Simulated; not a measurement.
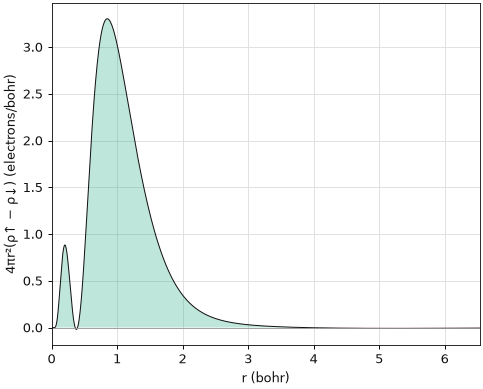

The neutral einsteinium atom in the configuration [Rn] 5f11 7s2 (high spin). Method: scalar-relativistic Kohn-Sham, exchange-only r2SCAN, spin-polarised, spherical densities, finite nucleus; computed with the in-house radial solver.

The plot shows the radial spin density.

Describe it and give its main numbers.

The curve integrates to 3 unpaired electrons, held by 5f (+3). Its largest value, 3.30 electrons/bohr, lies near r = 0.85 bohr. Regions of the opposite sign hold 0.032 electrons in all, from the polarisation of filled shells.

Time and hardware: the run behind this needed 0.33 s of wall time on one thread (processor not recorded).
